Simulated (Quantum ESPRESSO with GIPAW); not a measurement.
# ¹⁹F powder pattern of Sn₂ClF₃ at rest

Sn₂ClF₃ (space group P2₁3, No. 198). Shieldings were computed by the GIPAW method with PBEsol in Quantum ESPRESSO, after the atoms had been relaxed in the given cell. Shifts (zero: CFCl₃) follow from the shieldings by a line fitted to 14 measured values of other solids, which scatter about it by 7.1 ppm. The plot shows what the F site would give in a powder that doesn't spin, from the shielding tensor alone; couplings to other nuclei are left out, and 1.6 ppm of broadening is added. The tensor is scaled by the slope of the line, as the shift is.

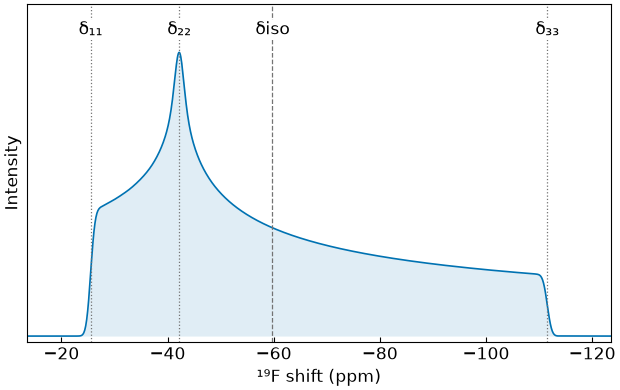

**At which shifts do the tensor's principal values lie?** −25.5, −42.2 and −111.5 ppm: the two ends and the peak between them.

**Where would the line stand under fast magic-angle spinning?** At their mean, −59.8 ppm.

**How large is the span?** 86.0 ppm.

Each F atom has two Sn at 2.14 to 2.19 Å. Spin–orbit coupling, which Sn would call for, is left out. Whether Sn₂ClF₃ takes this structure at room conditions isn't tested here.

Measured cost of this study's runs, whether or not they are used above (PBEsol, Sn2ClF3, 24 atoms, k-mesh 4×4×4, cutoff 55 Ry), all on 4 MPI ranks of Arm Neoverse V2, shared host:

| program | run | wall time |
| --- | --- | --- |
| Quantum ESPRESSO's pw.x | SCF | 2.2 min |
| Quantum ESPRESSO's gipaw.x | NMR shieldings | 32 min |

Each time is that of one step. Some steps read the files of earlier runs, which need not all be listed here.

[This study's Quantum ESPRESSO runs used a patched development version (8.0dev).]
